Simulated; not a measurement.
**LuGa2Ni: molecular dynamics (part 1 of 6)**

LuGa2Ni (disordered cell, 16 atoms in the cell), computed with DFT PBEsol, scalar-relativistic, plane waves, PAW, no spin polarisation.

The structure derives from a Materials Project entry. It belongs to a series of runs on one base structure; here: quench, thermostat set-point from 2040 to 300 K.

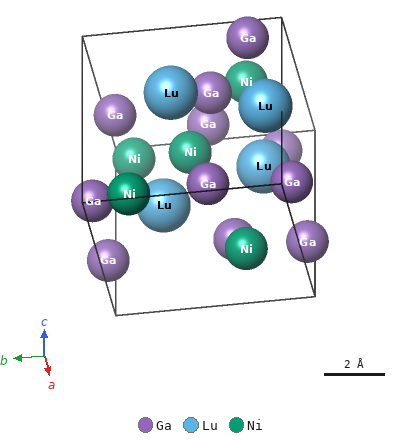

Figure 1. The input geometry (spheres-only view of the cell of the calculation, seen at an oblique angle). An atom can appear more than once, as a periodic image.

Input file:
```yaml
crystal:
  lattice:
    - [6.777340014, 0.0, 0.0]
    - [0.0, 6.777340014, 0.0]
    - [0.0, 0.0, 6.777340014]
  atoms:
    - { symbol: Ga, position: [0.808145798, 0.5044011683, 0.9623399676] }
    - { symbol: Ga, position: [0.7973009716, 0.0037700957, 0.1944593758] }
    - { symbol: Ga, position: [0.8242320306, 0.3742396942, 0.2685412521] }
    - { symbol: Ga, position: [0.3046159583, 0.0003292758, 0.2178474139] }
    - { symbol: Ga, position: [0.3635072443, 0.4169909649, 0.8414611075] }
    - { symbol: Ga, position: [0.2640499556, 0.4137515597, 0.2263861075] }
    - { symbol: Ga, position: [0.02791622, 0.1751702148, 0.9163214367] }
    - { symbol: Ga, position: [0.4669999581, 0.9144032609, 0.832933204] }
    - { symbol: Lu, position: [0.0602041763, 0.5661002077, 0.6529691148] }
    - { symbol: Lu, position: [0.6008995832, 0.1916976455, 0.5339897846] }
    - { symbol: Lu, position: [0.5772831363, 0.6893751641, 0.3404049317] }
    - { symbol: Lu, position: [0.0524669108, 0.0897889705, 0.5148754877] }
    - { symbol: Ni, position: [0.6232489584, 0.5633121136, 0.6759921224] }
    - { symbol: Ni, position: [0.0913724119, 0.7830467316, 0.0905852828] }
    - { symbol: Ni, position: [0.877040411, 0.8885100362, 0.8455067561] }
    - { symbol: Ni, position: [0.5785703979, 0.2743671176, 0.0348390908] }
basis:
  ecutwfc: 420
kpoints:
  mp_grid: { grid: [1, 1, 1] }
hamiltonian:
  xc: pbesol
scf:
  occupations: { method: gaussian, width: 0.1 }
  convergence: { dr2_threshold: 1.0e-06 }
output:
  forces: true
  stress: true
  eigenvalues: true
md:
  timestep: 3.0
  n_steps: 240
  ensemble: nvt_langevin
  friction: 0.04
  temperature: 2040
  initial_velocities: maxwell_boltzmann
  seed: 69409
  temperature_schedule: [{ n_steps: 240, end_temperature: 300 }]
```

Command:
```bash
dft run input.yaml --threads 8 --pin off --max-ram 14336MiB --backend cpu --events-out ev --progress --plain --runs-dir out
```

The program's output:
```
Warning: md: disabling space-group detection — thermal motion breaks the input geometry's symmetry, so no spatial operation reduces the k-mesh or symmetrises the density; time reversal is kept, so that k and −k are solved as one point where they differ and the mesh holds both, and exact exchange and, on two spinor components, a DFT+U term hold to it where the run has them: on two components no moment then forms, and a state that bears one, which a typed moment (crystal.atoms[].spin; refused beside efield: under a hybrid functional) reaches, can lie lower, under hf by electronvolts; crystal.symmetry.detect: false (a key that needs symmetry detection or time reversal refuses this as the deck is read) with time_reversal: false beside it drops time reversal too
Warning: scf.convergence.dr2_threshold = 1e-6 eV is looser than this run's default, which is 1e-7 eV or tighter. The error in the forces grows as the threshold's square root, so leave the key out unless less accurate forces are enough
Warning: output.stress: scf.convergence.dr2_threshold = 1e-6 eV is looser than the 1.6e-9 eV advised for a printed stress (1e-10 eV for each atom of the cell: 16). What an SCF threshold leaves in a stress goes as its square root, and in the free energy as the threshold itself, and one threshold admits the most on a small cell: of the crystals measured, under no hybrid functional and no lock of the moments, on runs that ended without the residual-converged pass, on stresses that held no estimate of that error, the worst erred by over 100 MPa in a component at 1e-7 eV an atom and by under 5 at 1e-10. Set scf.convergence.dr2_threshold to 1.6e-9 eV or tighter. The threshold is an SCF's pass mark: one that does not reach it within its budget of iterations ends unconverged, or closes short of it on a stop that the run arms, and scf.convergence.dr2_threshold's page says what that costs each kind of run
Engine: dft, aarch64-unknown-linux-gnu
Pseudopotentials: kind: paw
Pseudopotential: Ga, paw, valence charge 13, recommended cutoff 420 eV (normal), Ga.paw
Pseudopotential: Lu, paw, valence charge 25, recommended cutoff 420 eV (normal), Lu.paw
Pseudopotential: Ni, paw, valence charge 18, recommended cutoff 420 eV (normal), Ni.paw
Functional definition: PBEsol
  exchange = pbesol_x
  correlation = pbesol_c
Crystal: 16 atoms, lattice volume = 311.299 Å³
Basis set: ecut = 420 eV, 6043 PW (Γ), exchange–correlation on 96×96×96 points (8 copies of the dense FFT grid, shifted against one another)
Bands: 166, of which v1, the nominal top of the filled ones, is band 138 counted from 1 (137 counted from 0)
Symmetry: 1 space group operations
k-points: 1
Non-local potential: Ga, projectors of the file, l = 0: 2, l = 1: 2, l = 2: 3, l = 3: 1
Non-local potential: Lu, projectors of the file, l = 0: 3, l = 1: 2, l = 2: 2, l = 3: 3
Non-local potential: Ni, projectors of the file, l = 0: 3, l = 1: 2, l = 2: 3, l = 3: 1
PAW form: soft (Blöchl's): semilocal exchange-correlation on the pseudo side does not see the compensation charge
PAW frozen core: Ga, regenerated for the run's functional, and the local potential with it (the file was generated under x = pbe(κ = 0.804, μ = 0.2195149727645171), c = pbe(β = 0.06672455060314922))
PAW frozen core: Lu, regenerated for the run's functional, and the local potential with it (the file was generated under x = pbe(κ = 0.804, μ = 0.2195149727645171), c = pbe(β = 0.06672455060314922))
PAW frozen core: Ni, regenerated for the run's functional, and the local potential with it (the file was generated under x = pbe(κ = 0.804, μ = 0.2195149727645171), c = pbe(β = 0.06672455060314922))
PAW one-centre angular grid: Ga, 590 points (default); XC on 64 Gauss nodes
PAW one-centre angular grid: Lu, 590 points (default); XC on 64 Gauss nodes
PAW one-centre angular grid: Ni, 590 points (default); XC on 64 Gauss nodes
Initial density: superposition of atomic densities (neutral atoms: chi_scale 0, normalization atom), corrected by the library's trained network
Initial wavefunctions: pseudopotential atomic-orbital guess
Functional: x = pbesol(κ = 0.804, μ = 0.12345679012345678), c = pbesol(β = 0.046)
SCF iter   1: F=—  HF=-111615.593401 eV  |F-HF|=—  |Δ(HF+E_count)|=         —  Δρ=3.09e-2  dr2=2.52e0  ethr=1.77e-3  ⟨swp⟩=6.0  Hψ=715  notcnv=0  defer=6
preconditioner: auto → Resta (q_TF=auto, 2.674 Å⁻¹)  ε∞=7.3  [insulator: Δε(μ)=0.428 eV  Ē_g=12.881 eV  σ=0.100 eV  W_gap=1.00  n_scr=92 (ndim 8)  ℏωp=32.3 eV  f_vac=0.001  D(μ)=0.23/eV (n_scr^D=0)  ε∞_Penn≈7.3]
SCF iter   2: F=—  HF=-111615.337190 eV  |F-HF|=—  |Δ(HF+E_count)|=   2.56e-1  Δρ=1.26e-2  dr2=6.01e-1  ethr=9.15e-4  ⟨swp⟩=3.0  Hψ=207  notcnv=0  defer=19
SCF iter   3: F=—  HF=-111615.257124 eV  |F-HF|=—  |Δ(HF+E_count)|=   8.01e-2  Δρ=4.31e-3  dr2=6.73e-2  ethr=2.18e-4  ⟨swp⟩=2.0  Hψ=294  notcnv=0  defer=19
SCF iter   4: F=—  HF=-111615.230841 eV  |F-HF|=—  |Δ(HF+E_count)|=   2.63e-2  Δρ=2.03e-3  dr2=1.48e-2  ethr=2.44e-5  ⟨swp⟩=3.0  Hψ=341  notcnv=0  defer=19
SCF iter   5: F=—  HF=-111615.226575 eV  |F-HF|=—  |Δ(HF+E_count)|=   4.27e-3  Δρ=7.69e-4  dr2=2.08e-3  ethr=5.37e-6  ⟨swp⟩=3.0  Hψ=291  notcnv=0  defer=19
SCF iter   6: F=—  HF=-111615.226420 eV  |F-HF|=—  |Δ(HF+E_count)|=   1.56e-4  Δρ=3.03e-4  dr2=2.80e-4  ethr=7.52e-7  ⟨swp⟩=2.0  Hψ=252  notcnv=0  defer=19
SCF iter   7: F=—  HF=-111615.226343 eV  |F-HF|=—  |Δ(HF+E_count)|=   7.69e-5  Δρ=1.30e-4  dr2=6.35e-5  ethr=1.01e-7  ⟨swp⟩=3.0  Hψ=293  notcnv=0  defer=19
SCF iter   8: F=—  HF=-111615.226328 eV  |F-HF|=—  |Δ(HF+E_count)|=   1.44e-5  Δρ=6.73e-5  dr2=1.61e-5  ethr=2.30e-8  ⟨swp⟩=3.0  Hψ=338  notcnv=0  defer=19
SCF iter   9: F=—  HF=-111615.226323 eV  |F-HF|=—  |Δ(HF+E_count)|=   5.71e-6  Δρ=3.41e-5  dr2=4.28e-6  ethr=5.83e-9  ⟨swp⟩=3.0  Hψ=358  notcnv=0  defer=19
SCF iter  10: F=-111615.226322 eV  HF=-111615.226322 eV  |F-HF|=2.50e-7  |Δ(HF+E_count)|=   7.64e-7  Δρ=1.43e-5  dr2=8.54e-7  ethr=3.62e-10  ⟨swp⟩=13.0  Hψ=1286  notcnv=0
SCF 1 converged in 10 iterations: F = -111615.226322 eV  dr2 = 8.54e-7
  greatest PAW one-centre occupation: 1.001 electrons in one spin orbital (limit 2), on the Ni atom at site 15 (counted from 0), in its partial waves of l = 1
md step     0: t =     0.00 fs  T =  1912.5 K (target 2040.0 K)  F+E_penalty+E_count = -111615.22632162 eV  E_kin = 3.955356 eV  P_inst = -1.0338 GPa  (10 SCF iters)
Initial density: handed on by an earlier stage of this run
Initial wavefunctions: those handed on with the density
iter 1 solved again at ethr=9.26e-6 eV; its pass at ethr=3.10e-3 eV (dr2=2.56e-2 eV) is discarded
SCF iter   1: F=—  HF=-111615.259537 eV  |F-HF|=—  |Δ(HF+E_count)|=         —  Δρ=3.05e-3  dr2=2.65e-2  ethr=9.26e-6  ⟨swp⟩=3.0  Hψ=860  notcnv=0
preconditioner: auto → Resta (q_TF=auto, 2.674 Å⁻¹)  ε∞=7.3  [insulator: Δε(μ)=0.266 eV  Ē_g=12.882 eV  σ=0.100 eV  W_gap=0.94  n_scr=92 (ndim 8)  ℏωp=32.3 eV  f_vac=0.006  D(μ)=3.84/eV (n_scr^D=18)  ε∞_Penn≈7.3]
SCF iter   2: F=—  HF=-111615.255529 eV  |F-HF|=—  |Δ(HF+E_count)|=   4.01e-3  Δρ=1.44e-3  dr2=6.32e-3  ethr=9.26e-6  ⟨swp⟩=1.0  Hψ=166  notcnv=0
SCF iter   3: F=—  HF=-111615.254876 eV  |F-HF|=—  |Δ(HF+E_count)|=   6.53e-4  Δρ=5.07e-4  dr2=4.40e-4  ethr=2.29e-6  ⟨swp⟩=2.0  Hψ=302  notcnv=0
SCF iter   4: F=—  HF=-111615.254859 eV  |F-HF|=—  |Δ(HF+E_count)|=   1.73e-5  Δρ=1.53e-4  dr2=5.85e-5  ethr=1.59e-7  ⟨swp⟩=3.0  Hψ=316  notcnv=0
SCF iter   5: F=—  HF=-111615.254856 eV  |F-HF|=—  |Δ(HF+E_count)|=   3.04e-6  Δρ=9.56e-5  dr2=2.24e-5  ethr=2.12e-8  ⟨swp⟩=3.0  Hψ=313  notcnv=0
SCF iter   6: F=—  HF=-111615.254846 eV  |F-HF|=—  |Δ(HF+E_count)|=   1.05e-5  Δρ=4.48e-5  dr2=5.20e-6  ethr=8.13e-9  ⟨swp⟩=3.0  Hψ=392  notcnv=0
SCF iter   7: F=—  HF=-111615.254845 eV  |F-HF|=—  |Δ(HF+E_count)|=   9.78e-7  Δρ=2.05e-5  dr2=1.20e-6  ethr=1.88e-9  ⟨swp⟩=2.0  Hψ=304  notcnv=0
SCF iter   8: F=-111615.254844 eV  HF=-111615.254844 eV  |F-HF|=1.07e-7  |Δ(HF+E_count)|=   2.56e-7  Δρ=6.47e-6  dr2=1.15e-7  ethr=3.62e-10  ⟨swp⟩=8.0  Hψ=969  notcnv=0
SCF 2 converged in 8 iterations: F = -111615.254844 eV  dr2 = 1.15e-7
[... from here on the iterations of each SCF are left out, up to the last one ...]
md step     1: t =     3.00 fs  T =  1639.7 K (target 2036.4 K)  F+E_penalty+E_count = -111615.25484431 eV  E_kin = 3.391093 eV  P_inst = -1.3573 GPa  (8 SCF iters)
[... from here on the SCF iterations and repeated set-up lines of each step are left out, up to the last step ...]
SCF 3 converged in 8 iterations: F = -111615.276389 eV  dr2 = 6.83e-8
md step     2: t =     6.00 fs  T =  1488.7 K (target 2029.1 K)  F+E_penalty+E_count = -111615.27638904 eV  E_kin = 3.078792 eV  P_inst = -1.6396 GPa  (8 SCF iters)
SCF 4 converged in 8 iterations: F = -111615.298728 eV  dr2 = 9.72e-8
md step     3: t =     9.00 fs  T =  1342.0 K (target 2021.9 K)  F+E_penalty+E_count = -111615.29872780 eV  E_kin = 2.775555 eV  P_inst = -1.9543 GPa  (8 SCF iters)
SCF 5 converged in 8 iterations: F = -111615.372292 eV  dr2 = 3.32e-7
md step     4: t =    12.00 fs  T =  1840.3 K (target 2014.6 K)  F+E_penalty+E_count = -111615.37229235 eV  E_kin = 3.806027 eV  P_inst = -1.8871 GPa  (8 SCF iters)
SCF 6 converged in 6 iterations: F = -111615.442549 eV  dr2 = 3.99e-7
md step     5: t =    15.00 fs  T =  1864.5 K (target 2007.4 K)  F+E_penalty+E_count = -111615.44254872 eV  E_kin = 3.856094 eV  P_inst = -2.1201 GPa  (6 SCF iters)
SCF 7 converged in 6 iterations: F = -111615.460155 eV  dr2 = 7.39e-7
md step     6: t =    18.00 fs  T =  1953.7 K (target 2000.1 K)  F+E_penalty+E_count = -111615.46015541 eV  E_kin = 4.040538 eV  P_inst = -2.2160 GPa  (6 SCF iters)
SCF 8 converged in 6 iterations: F = -111615.468418 eV  dr2 = 3.04e-7
md step     7: t =    21.00 fs  T =  1689.0 K (target 1992.9 K)  F+E_penalty+E_count = -111615.46841812 eV  E_kin = 3.493082 eV  P_inst = -2.5401 GPa  (6 SCF iters)
SCF 9 converged in 6 iterations: F = -111615.519086 eV  dr2 = 4.29e-7
md step     8: t =    24.00 fs  T =  1386.2 K (target 1985.6 K)  F+E_penalty+E_count = -111615.51908602 eV  E_kin = 2.866803 eV  P_inst = -2.9458 GPa  (6 SCF iters)
SCF 10 converged in 6 iterations: F = -111615.599590 eV  dr2 = 4.68e-7
md step     9: t =    27.00 fs  T =  1591.1 K (target 1978.4 K)  F+E_penalty+E_count = -111615.59959014 eV  E_kin = 3.290686 eV  P_inst = -3.0358 GPa  (6 SCF iters)
SCF 11 converged in 8 iterations: F = -111615.682614 eV  dr2 = 2.17e-7
md step    10: t =    30.00 fs  T =  1729.0 K (target 1971.1 K)  F+E_penalty+E_count = -111615.68261447 eV  E_kin = 3.575832 eV  P_inst = -3.1500 GPa  (8 SCF iters)
SCF 12 converged in 6 iterations: F = -111615.754621 eV  dr2 = 3.88e-7
md step    11: t =    33.00 fs  T =  1775.1 K (target 1963.9 K)  F+E_penalty+E_count = -111615.75462082 eV  E_kin = 3.671226 eV  P_inst = -3.2765 GPa  (6 SCF iters)
SCF 13 converged in 6 iterations: F = -111615.824576 eV  dr2 = 6.57e-7
md step    12: t =    36.00 fs  T =  1789.2 K (target 1956.6 K)  F+E_penalty+E_count = -111615.82457585 eV  E_kin = 3.700269 eV  P_inst = -3.3960 GPa  (6 SCF iters)
SCF 14 converged in 6 iterations: F = -111615.912939 eV  dr2 = 8.59e-7
md step    13: t =    39.00 fs  T =  2027.3 K (target 1949.4 K)  F+E_penalty+E_count = -111615.91293930 eV  E_kin = 4.192741 eV  P_inst = -3.3647 GPa  (6 SCF iters)
SCF 15 converged in 6 iterations: F = -111615.999691 eV  dr2 = 3.04e-7
md step    14: t =    42.00 fs  T =  1997.1 K (target 1942.1 K)  F+E_penalty+E_count = -111615.99969087 eV  E_kin = 4.130357 eV  P_inst = -3.5141 GPa  (6 SCF iters)
SCF 16 converged in 7 iterations: F = -111616.067279 eV  dr2 = 1.24e-7
md step    15: t =    45.00 fs  T =  1521.5 K (target 1934.9 K)  F+E_penalty+E_count = -111616.06727941 eV  E_kin = 3.146741 eV  P_inst = -3.9228 GPa  (7 SCF iters)
SCF 17 converged in 6 iterations: F = -111616.110367 eV  dr2 = 3.57e-7
md step    16: t =    48.00 fs  T =  1478.2 K (target 1927.6 K)  F+E_penalty+E_count = -111616.11036729 eV  E_kin = 3.057158 eV  P_inst = -3.9515 GPa  (6 SCF iters)
SCF 18 converged in 6 iterations: F = -111616.111754 eV  dr2 = 2.56e-7
md step    17: t =    51.00 fs  T =  1450.9 K (target 1920.4 K)  F+E_penalty+E_count = -111616.11175380 eV  E_kin = 3.000651 eV  P_inst = -3.9113 GPa  (6 SCF iters)
SCF 19 converged in 6 iterations: F = -111616.076320 eV  dr2 = 7.95e-7
md step    18: t =    54.00 fs  T =  1461.3 K (target 1913.1 K)  F+E_penalty+E_count = -111616.07631965 eV  E_kin = 3.022162 eV  P_inst = -3.8451 GPa  (6 SCF iters)
SCF 20 converged in 6 iterations: F = -111616.044823 eV  dr2 = 2.80e-7
md step    19: t =    57.00 fs  T =  1205.6 K (target 1905.9 K)  F+E_penalty+E_count = -111616.04482293 eV  E_kin = 2.493459 eV  P_inst = -3.9660 GPa  (6 SCF iters)
SCF 21 converged in 7 iterations: F = -111616.039197 eV  dr2 = 3.22e-7
md step    20: t =    60.00 fs  T =  1158.3 K (target 1898.6 K)  F+E_penalty+E_count = -111616.03919690 eV  E_kin = 2.395496 eV  P_inst = -3.9702 GPa  (7 SCF iters)
SCF 22 converged in 6 iterations: F = -111616.060545 eV  dr2 = 7.01e-7
md step    21: t =    63.00 fs  T =  1096.9 K (target 1891.4 K)  F+E_penalty+E_count = -111616.06054515 eV  E_kin = 2.268603 eV  P_inst = -4.0795 GPa  (6 SCF iters)
SCF 23 converged in 6 iterations: F = -111616.110792 eV  dr2 = 4.64e-7
md step    22: t =    66.00 fs  T =   978.9 K (target 1884.1 K)  F+E_penalty+E_count = -111616.11079183 eV  E_kin = 2.024464 eV  P_inst = -4.2694 GPa  (6 SCF iters)
SCF 24 converged in 6 iterations: F = -111616.190174 eV  dr2 = 4.08e-7
md step    23: t =    69.00 fs  T =  1246.6 K (target 1876.9 K)  F+E_penalty+E_count = -111616.19017367 eV  E_kin = 2.578133 eV  P_inst = -4.2126 GPa  (6 SCF iters)
SCF 25 converged in 6 iterations: F = -111616.270468 eV  dr2 = 3.49e-7
md step    24: t =    72.00 fs  T =  1235.9 K (target 1869.6 K)  F+E_penalty+E_count = -111616.27046768 eV  E_kin = 2.555979 eV  P_inst = -4.3459 GPa  (6 SCF iters)
SCF 26 converged in 6 iterations: F = -111616.330062 eV  dr2 = 7.60e-7
md step    25: t =    75.00 fs  T =  1540.6 K (target 1862.4 K)  F+E_penalty+E_count = -111616.33006219 eV  E_kin = 3.186239 eV  P_inst = -4.2148 GPa  (6 SCF iters)
SCF 27 converged in 6 iterations: F = -111616.387210 eV  dr2 = 9.21e-7
md step    26: t =    78.00 fs  T =  1899.2 K (target 1855.1 K)  F+E_penalty+E_count = -111616.38721024 eV  E_kin = 3.927914 eV  P_inst = -4.0599 GPa  (6 SCF iters)
SCF 28 converged in 6 iterations: F = -111616.414431 eV  dr2 = 5.34e-7
md step    27: t =    81.00 fs  T =  1813.1 K (target 1847.9 K)  F+E_penalty+E_count = -111616.41443077 eV  E_kin = 3.749719 eV  P_inst = -4.1976 GPa  (6 SCF iters)
SCF 29 converged in 6 iterations: F = -111616.416714 eV  dr2 = 5.06e-7
md step    28: t =    84.00 fs  T =  2227.6 K (target 1840.6 K)  F+E_penalty+E_count = -111616.41671375 eV  E_kin = 4.607005 eV  P_inst = -3.9466 GPa  (6 SCF iters)
SCF 30 converged in 6 iterations: F = -111616.440480 eV  dr2 = 6.87e-7
md step    29: t =    87.00 fs  T =  2461.9 K (target 1833.4 K)  F+E_penalty+E_count = -111616.44047992 eV  E_kin = 5.091562 eV  P_inst = -3.8141 GPa  (6 SCF iters)
SCF 31 converged in 8 iterations: F = -111616.468044 eV  dr2 = 2.36e-7
md step    30: t =    90.00 fs  T =  2074.1 K (target 1826.1 K)  F+E_penalty+E_count = -111616.46804372 eV  E_kin = 4.289615 eV  P_inst = -4.0770 GPa  (8 SCF iters)
SCF 32 converged in 6 iterations: F = -111616.473025 eV  dr2 = 2.33e-7
md step    31: t =    93.00 fs  T =  1836.7 K (target 1818.9 K)  F+E_penalty+E_count = -111616.47302467 eV  E_kin = 3.798655 eV  P_inst = -4.1685 GPa  (6 SCF iters)
SCF 33 converged in 6 iterations: F = -111616.448517 eV  dr2 = 7.14e-7
md step    32: t =    96.00 fs  T =  2191.2 K (target 1811.6 K)  F+E_penalty+E_count = -111616.44851695 eV  E_kin = 4.531727 eV  P_inst = -3.8045 GPa  (6 SCF iters)
SCF 34 converged in 6 iterations: F = -111616.390665 eV  dr2 = 3.99e-7
md step    33: t =    99.00 fs  T =  2554.1 K (target 1804.4 K)  F+E_penalty+E_count = -111616.39066460 eV  E_kin = 5.282185 eV  P_inst = -3.4078 GPa  (6 SCF iters)
SCF 35 converged in 6 iterations: F = -111616.302489 eV  dr2 = 6.06e-7
md step    34: t =   102.00 fs  T =  2292.3 K (target 1797.1 K)  F+E_penalty+E_count = -111616.30248910 eV  E_kin = 4.740921 eV  P_inst = -3.3826 GPa  (6 SCF iters)
SCF 36 converged in 5 iterations: F = -111616.215765 eV  dr2 = 9.96e-7
md step    35: t =   105.00 fs  T =  2082.2 K (target 1789.9 K)  F+E_penalty+E_count = -111616.21576502 eV  E_kin = 4.306414 eV  P_inst = -3.2891 GPa  (5 SCF iters)
SCF 37 converged in 6 iterations: F = -111616.160292 eV  dr2 = 5.15e-7
md step    36: t =   108.00 fs  T =  2046.9 K (target 1782.6 K)  F+E_penalty+E_count = -111616.16029211 eV  E_kin = 4.233311 eV  P_inst = -3.1035 GPa  (6 SCF iters)
SCF 38 converged in 6 iterations: F = -111616.120180 eV  dr2 = 5.50e-7
```

Run time: the PBEsol dynamics run behind this (16 atoms in its input) took 4.4 min of wall time on 8 threads of Arm Neoverse V2, with a peak memory of 0.57 GiB. The host was shared with other jobs. The program was a development build.
